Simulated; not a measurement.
## Na₃SbO₃: field-gradient calculation (part 1 of 2)

System: Na₃SbO₃ (I-43m, 28 atoms in the cell).
Method: DFT, PBE, plane waves, PAW, no spin polarisation.

The structure derives from a Materials Project entry. Figures and captions count atoms from 1; the log counts them from 0 in places.

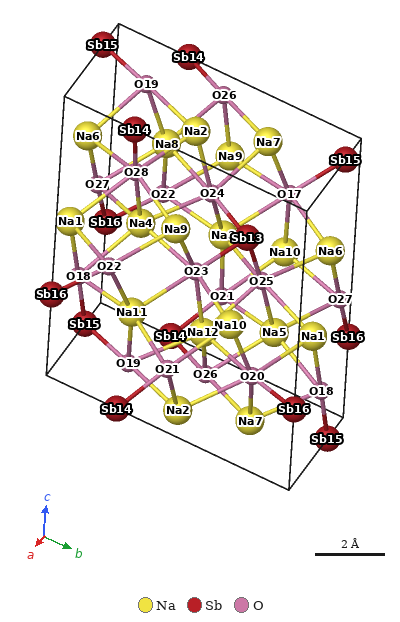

Fig. 1: The input geometry (ball-and-stick view of the cell of the calculation, seen slightly off an axis; atoms are numbered from 1 in the order of the input).

**Input**
```yaml
crystal:
  lattice:
    - [-4.7209114382, 4.7209114382, 4.7209114382]
    - [4.7209114382, -4.7209114382, 4.7209114382]
    - [4.7209114382, 4.7209114382, -4.7209114382]
  atoms:
    - { symbol: Na, position: [0.72279374, 0.0, 0.47965372] }
    - { symbol: Na, position: [0.72279374, 0.47965372, 0.0] }
    - { symbol: Na, position: [0.24314002, 0.52034628, 0.52034628] }
    - { symbol: Na, position: [0.52034628, 0.24314002, 0.52034628] }
    - { symbol: Na, position: [0.27720626, 0.75685998, 0.27720626] }
    - { symbol: Na, position: [0.47965372, 0.0, 0.72279374] }
    - { symbol: Na, position: [0.47965372, 0.72279374, 0.0] }
    - { symbol: Na, position: [0.27720626, 0.27720626, 0.75685998] }
    - { symbol: Na, position: [0.0, 0.47965372, 0.72279374] }
    - { symbol: Na, position: [0.0, 0.72279374, 0.47965372] }
    - { symbol: Na, position: [0.75685998, 0.27720626, 0.27720626] }
    - { symbol: Na, position: [0.52034628, 0.52034628, 0.24314002] }
    - { symbol: Sb, position: [0.71026381, 0.71026381, 0.71026381] }
    - { symbol: Sb, position: [0.0, 0.28973619, 0.0] }
    - { symbol: Sb, position: [0.28973619, 0.0, 0.0] }
    - { symbol: Sb, position: [0.0, 0.0, 0.28973619] }
    - { symbol: O, position: [0.26017858, 0.77831838, 0.77831838] }
    - { symbol: O, position: [0.4818602, 0.0, 0.22168162] }
    - { symbol: O, position: [0.4818602, 0.22168162, 0.0] }
    - { symbol: O, position: [0.77831838, 0.77831838, 0.26017858] }
    - { symbol: O, position: [0.0, 0.4818602, 0.22168162] }
    - { symbol: O, position: [0.0, 0.22168162, 0.4818602] }
    - { symbol: O, position: [0.73982142, 0.5181398, 0.5181398] }
    - { symbol: O, position: [0.5181398, 0.5181398, 0.73982142] }
    - { symbol: O, position: [0.5181398, 0.73982142, 0.5181398] }
    - { symbol: O, position: [0.22168162, 0.4818602, 0.0] }
    - { symbol: O, position: [0.22168162, 0.0, 0.4818602] }
    - { symbol: O, position: [0.77831838, 0.26017858, 0.77831838] }
kpoints:
  mp_grid: { grid: [3, 3, 3] }
scf:
  occupations: { method: cold, width: 0.001 }
hamiltonian:
  xc: pbe
  pseudopotentials: { kind: paw }
output:
  forces: true
  stress: true
  populations: true
  efg:
    quadrupole_moments_barn: { Na: 0.104, Sb: -0.543, O: -0.02558 }
    contact_densities: true
```

Hardware: 1 thread of Intel Xeon (Granite Rapids), 192 GiB of memory available, shared host.

Command:
```bash
dft run input.yaml --threads 1 --pin off --max-ram 2560MiB --backend cpu --events-out ev --progress --plain --runs-dir out
```

**Log**
```
Sb: output.efg is read without spin–orbit coupling, which moves field gradients at and beside such atoms by some per cent and up to a factor of two; PAW files take it under magnetization.noncollinear and magnetization.spin_orbit
Engine: dft, x86_64-unknown-linux-gnu
Pseudopotentials: kind: paw
Pseudopotential: Na, paw, valence charge 9, recommended cutoff 420 eV (normal), Na.paw
Pseudopotential: Sb, paw, valence charge 15, recommended cutoff 420 eV (normal), Sb.paw
Pseudopotential: O, paw, valence charge 6, recommended cutoff 420 eV (normal), O.paw
Functional definition: PBE
  parameter kappa = 0.804
  parameter beta = 0.06672455060314922
  exchange = pbe_x(kappa = kappa, mu = beta*pi^2/3)
  correlation = pbe_c(beta = beta)
Crystal: 28 atoms, lattice volume = 420.860 Å³
Basis set: ecut = 420 eV, 8247 PW (Γ), exchange–correlation on 120×120×120 points (8 copies of the dense FFT grid, shifted against one another)
Bands: 148, of which v1, the nominal top of the filled ones, is band 120 counted from 1 (119 counted from 0)
Symmetry: 24 space group operations
Space group: I-43m (ITA 217), of the structure as read, at distance tolerance 7.5e-5 Å
k-points: 4 of 27 (time reversal used)
Non-local potential: Na, projectors of the file, l = 0: 3, l = 1: 2, l = 2: 1
Non-local potential: Sb, projectors of the file, l = 0: 2, l = 1: 2, l = 2: 2, l = 3: 2
Non-local potential: O, projectors of the file, l = 0: 2, l = 1: 2, l = 2: 1
PAW form: soft (Blöchl's): semilocal exchange-correlation on the pseudo side does not see the compensation charge
PAW one-centre angular grid: Na, 110 points (default); XC on 64 Gauss nodes
PAW one-centre angular grid: Sb, 590 points (default); XC on 64 Gauss nodes
PAW one-centre angular grid: O, 110 points (default); XC on 64 Gauss nodes
Initial density: superposition of atomic densities (neutral atoms: chi_scale 0, normalization atom), corrected by the library's trained network
Initial wavefunctions: pseudopotential atomic-orbital guess
Functional: x = pbe(κ = 0.804, μ = 0.2195149727645171), c = pbe(β = 0.06672455060314922)
SCF iter   1: F=—  HF=-50597.433943 eV  |F-HF|=—  |Δ(HF+E_count)|=         —  Δρ=1.54e-3  dr2=8.59e-3  ethr=1.77e-3  ⟨swp⟩=6.0  Hψ=2280  notcnv=0  defer=5
preconditioner: auto → Resta (q_TF=auto, 2.484 Å⁻¹)  ε∞=2.6  [insulator: Δε(μ)=3.125 eV  Ē_g=19.152 eV  σ=0.001 eV  W_gap=1.00  n_scr=86 (ndim 8)  ℏωp=24.0 eV  f_vac=0.095  D(μ)=0.00/eV (n_scr^D=0)  ε∞_Penn≈2.6]
SCF iter   2: F=—  HF=-50597.430017 eV  |F-HF|=—  |Δ(HF+E_count)|=   3.93e-3  S|Δr|=    0.00e0  Δρ=9.15e-4  dr2=2.23e-3  ethr=3.58e-6  ⟨swp⟩=3.0  Hψ=1207  notcnv=0  defer=90
SCF iter   3: F=—  HF=-50597.433204 eV  |F-HF|=—  |Δ(HF+E_count)|=   3.19e-3  S|Δr|=    0.00e0  Δρ=4.00e-4  dr2=6.90e-4  ethr=9.28e-7  ⟨swp⟩=3.0  Hψ=696  notcnv=0  defer=90
SCF iter   4: F=—  HF=-50597.434854 eV  |F-HF|=—  |Δ(HF+E_count)|=   1.65e-3  S|Δr|=    0.00e0  Δρ=1.74e-4  dr2=1.27e-4  ethr=2.88e-7  ⟨swp⟩=3.0  Hψ=938  notcnv=0  defer=90
SCF iter   5: F=—  HF=-50597.434912 eV  |F-HF|=—  |Δ(HF+E_count)|=   5.81e-5  S|Δr|=    0.00e0  Δρ=8.44e-5  dr2=3.54e-5  ethr=5.31e-8  ⟨swp⟩=3.0  Hψ=968  notcnv=0  defer=90
SCF iter   6: F=—  HF=-50597.434813 eV  |F-HF|=—  |Δ(HF+E_count)|=   9.90e-5  S|Δr|=    0.00e0  Δρ=1.73e-5  dr2=1.92e-6  ethr=1.47e-8  ⟨swp⟩=3.0  Hψ=953  notcnv=0  defer=90
SCF iter   7: F=—  HF=-50597.434816 eV  |F-HF|=—  |Δ(HF+E_count)|=   2.93e-6  S|Δr|=    0.00e0  Δρ=9.29e-6  dr2=2.40e-7  ethr=8.00e-10  ⟨swp⟩=2.0  Hψ=1004  notcnv=0  defer=90
SCF iter   8: F=-50597.434816 eV  HF=-50597.434816 eV  |F-HF|=6.73e-9  |Δ(HF+E_count)|=   4.89e-9  S|Δr|=    0.00e0  Δρ=1.35e-6  dr2=8.81e-9  ethr=4.17e-11  ⟨swp⟩=10.2  Hψ=2833  notcnv=0
SCF 1 converged in 8 iterations: F = -50597.434816 eV  dr2 = 8.81e-9
  greatest PAW one-centre occupation: 0.999 electrons in one spin orbital (limit 2), on the Na atom at site 11 (counted from 0), in its partial waves of l = 0
```

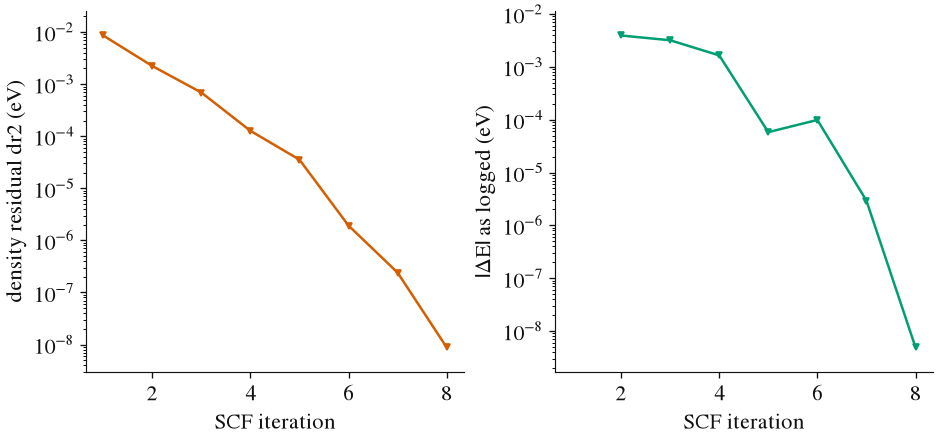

Fig. 2: Convergence of the self-consistent field: density residual dr2 and size of the energy change against the SCF iteration. The residual falls at every step.

```
SCF converged after 8 iterations
Stability not checked: this state was not tested for a lower state beside it, because cold or Methfessel-Paxton smearing, or corrected tetrahedra, fill the levels in a way that the test cannot read (fill_not_monotonic; see scf.lower_state_search)
Free energy (F): -50597.434816 eV
Harris-Foulkes:  -50597.434816 eV  (|F-HF|=6.73e-9)
Internal energy: -50597.434816 eV  (E = F + TS)
E sigma→0 (E₀):  -50597.434816 eV
Fermi energy:    6.857719 eV
Step filling:    the computed levels leave a gap of 3.1436 eV = 3143.6 smearing widths at the electron count; against every level under it full and every level over it empty, smearing changes F+E_penalty+E_count by +0.00e0 meV and its σ→0 estimate by +0.00e0 meV
--- Per-component energies (eV) ---
  E_band       = -3213.552519
  E_kinetic    = 4400.464215
  E_local      = -25883.291893  (includes V_loc(G=0)·N_el)
  E_nonlocal   = 3423.783999
  E_hartree    = 9939.930759
  E_xc         = -1921.369540
  E_vxc        = -2134.680751  (∫ρ·V_xc dr)
  E_paw        = -23366.022191  (= ΣΔE_a)
  E_vpaw       = -2899.721413  (= ΣTr[D̂ρ^β])
  E_aug_tail   = 0.029327  (compensation charges beyond the density's cutoff)
  E_ewald      = -17190.959492
  E_smearing   = -0.000000  (= −TS)
  E_closure    = 0.000000  (closes the sum)
  Σ components = -50597.434816   (vs F -50597.434816, Δ=0.00e0)
--- Forces (eV/Å), atoms counted from 1 ---
  atom   1  Na    -0.00024967     0.09259904     0.00024967
  atom   2  Na    -0.00024967     0.00024967     0.09259904
  atom   3  Na    -0.09259904     0.00024967     0.00024967
  atom   4  Na     0.00024967    -0.09259904     0.00024967
  atom   5  Na    -0.00024967    -0.09259904    -0.00024967
  atom   6  Na     0.00024967     0.09259904    -0.00024967
  atom   7  Na     0.00024967    -0.00024967     0.09259904
  atom   8  Na    -0.00024967    -0.00024967    -0.09259904
  atom   9  Na     0.09259904     0.00024967    -0.00024967
  atom  10  Na     0.09259904    -0.00024967     0.00024967
  atom  11  Na    -0.09259904    -0.00024967    -0.00024967
  atom  12  Na     0.00024967     0.00024967    -0.09259904
  atom  13  Sb     0.34136212     0.34136212     0.34136212
  atom  14  Sb    -0.34136212     0.34136212    -0.34136212
  atom  15  Sb     0.34136212    -0.34136212    -0.34136212
  atom  16  Sb    -0.34136212    -0.34136212     0.34136212
  atom  17  O     -0.26895050    -0.04684455    -0.04684455
  atom  18  O      0.04684455     0.26895050    -0.04684455
  atom  19  O      0.04684455    -0.04684455     0.26895050
  atom  20  O     -0.04684455    -0.04684455    -0.26895050
  atom  21  O      0.26895050     0.04684455    -0.04684455
  atom  22  O      0.26895050    -0.04684455     0.04684455
  atom  23  O     -0.26895050     0.04684455     0.04684455
  atom  24  O      0.04684455     0.04684455    -0.26895050
  atom  25  O      0.04684455    -0.26895050     0.04684455
  atom  26  O     -0.04684455     0.04684455     0.26895050
  atom  27  O     -0.04684455     0.26895050     0.04684455
  atom  28  O     -0.04684455    -0.26895050    -0.04684455
  max |Σ_I F_I| component: 2.71e-16 eV/Å
--- Stress (GPa, compression-positive) ---
        3.538602       0.000000       0.000000
        0.000000       3.538602      -0.000000
        0.000000      -0.000000       3.538602
  P = ⅓ Tr σ = 3.5386 GPa (35.386 kbar)
--- PAW observables at the nuclei: V_zz in 10²¹ V/m², potentials from the cell's mean, atoms counted from 1 ---
  atom   1  Na V_zz =    +1.333876   η = 0.4219   by run symmetry: allowed   C_q = +3.3543 MHz
            electrostatic potential = -979.028112 V   contact ρ = 5904.934633 e/Å³
  atom   2  Na V_zz =    +1.333876   η = 0.4219   by run symmetry: allowed   C_q = +3.3543 MHz
            electrostatic potential = -979.028112 V   contact ρ = 5904.934633 e/Å³
  atom   3  Na V_zz =    +1.333876   η = 0.4219   by run symmetry: allowed   C_q = +3.3543 MHz
            electrostatic potential = -979.028112 V   contact ρ = 5904.934633 e/Å³
  atom   4  Na V_zz =    +1.333876   η = 0.4219   by run symmetry: allowed   C_q = +3.3543 MHz
            electrostatic potential = -979.028112 V   contact ρ = 5904.934633 e/Å³
  atom   5  Na V_zz =    +1.333876   η = 0.4219   by run symmetry: allowed   C_q = +3.3543 MHz
            electrostatic potential = -979.028112 V   contact ρ = 5904.934633 e/Å³
  atom   6  Na V_zz =    +1.333876   η = 0.4219   by run symmetry: allowed   C_q = +3.3543 MHz
            electrostatic potential = -979.028112 V   contact ρ = 5904.934633 e/Å³
  atom   7  Na V_zz =    +1.333876   η = 0.4219   by run symmetry: allowed   C_q = +3.3543 MHz
            electrostatic potential = -979.028112 V   contact ρ = 5904.934633 e/Å³
  atom   8  Na V_zz =    +1.333876   η = 0.4219   by run symmetry: allowed   C_q = +3.3543 MHz
            electrostatic potential = -979.028112 V   contact ρ = 5904.934633 e/Å³
  atom   9  Na V_zz =    +1.333876   η = 0.4219   by run symmetry: allowed   C_q = +3.3543 MHz
            electrostatic potential = -979.028112 V   contact ρ = 5904.934633 e/Å³
  atom  10  Na V_zz =    +1.333876   η = 0.4219   by run symmetry: allowed   C_q = +3.3543 MHz
            electrostatic potential = -979.028112 V   contact ρ = 5904.934633 e/Å³
  atom  11  Na V_zz =    +1.333876   η = 0.4219   by run symmetry: allowed   C_q = +3.3543 MHz
            electrostatic potential = -979.028112 V   contact ρ = 5904.934633 e/Å³
  atom  12  Na V_zz =    +1.333876   η = 0.4219   by run symmetry: allowed   C_q = +3.3543 MHz
            electrostatic potential = -979.028112 V   contact ρ = 5904.934633 e/Å³
  atom  13  Sb V_zz =   -26.590658   η = 0.0000   by run symmetry: allowed   C_q = +349.1269 MHz
            electrostatic potential = -8404.598746 V   contact ρ = 1350082.214561 e/Å³
  atom  14  Sb V_zz =   -26.590658   η = 0.0000   by run symmetry: allowed   C_q = +349.1269 MHz
            electrostatic potential = -8404.598746 V   contact ρ = 1350082.214561 e/Å³
  atom  15  Sb V_zz =   -26.590658   η = 0.0000   by run symmetry: allowed   C_q = +349.1269 MHz
            electrostatic potential = -8404.598746 V   contact ρ = 1350082.214561 e/Å³
  atom  16  Sb V_zz =   -26.590658   η = 0.0000   by run symmetry: allowed   C_q = +349.1269 MHz
            electrostatic potential = -8404.598746 V   contact ρ = 1350082.214561 e/Å³
  atom  17  O  V_zz =    +7.302580   η = 0.0458   by run symmetry: allowed   C_q = -4.5168 MHz
            electrostatic potential = -621.578027 V   contact ρ = 2157.881901 e/Å³
  atom  18  O  V_zz =    +7.302580   η = 0.0458   by run symmetry: allowed   C_q = -4.5168 MHz
            electrostatic potential = -621.578027 V   contact ρ = 2157.881901 e/Å³
  atom  19  O  V_zz =    +7.302580   η = 0.0458   by run symmetry: allowed   C_q = -4.5168 MHz
            electrostatic potential = -621.578027 V   contact ρ = 2157.881901 e/Å³
  atom  20  O  V_zz =    +7.302580   η = 0.0458   by run symmetry: allowed   C_q = -4.5168 MHz
            electrostatic potential = -621.578027 V   contact ρ = 2157.881901 e/Å³
  atom  21  O  V_zz =    +7.302580   η = 0.0458   by run symmetry: allowed   C_q = -4.5168 MHz
            electrostatic potential = -621.578027 V   contact ρ = 2157.881901 e/Å³
  atom  22  O  V_zz =    +7.302580   η = 0.0458   by run symmetry: allowed   C_q = -4.5168 MHz
            electrostatic potential = -621.578027 V   contact ρ = 2157.881901 e/Å³
  atom  23  O  V_zz =    +7.302580   η = 0.0458   by run symmetry: allowed   C_q = -4.5168 MHz
            electrostatic potential = -621.578027 V   contact ρ = 2157.881901 e/Å³
  atom  24  O  V_zz =    +7.302580   η = 0.0458   by run symmetry: allowed   C_q = -4.5168 MHz
            electrostatic potential = -621.578027 V   contact ρ = 2157.881901 e/Å³
  atom  25  O  V_zz =    +7.302580   η = 0.0458   by run symmetry: allowed   C_q = -4.5168 MHz
```

The run behind this (28 atoms in its input) took 18 s on one thread of Intel Xeon 6975P-C (Granite Rapids). The machine was shared with other jobs. The program was a development build.
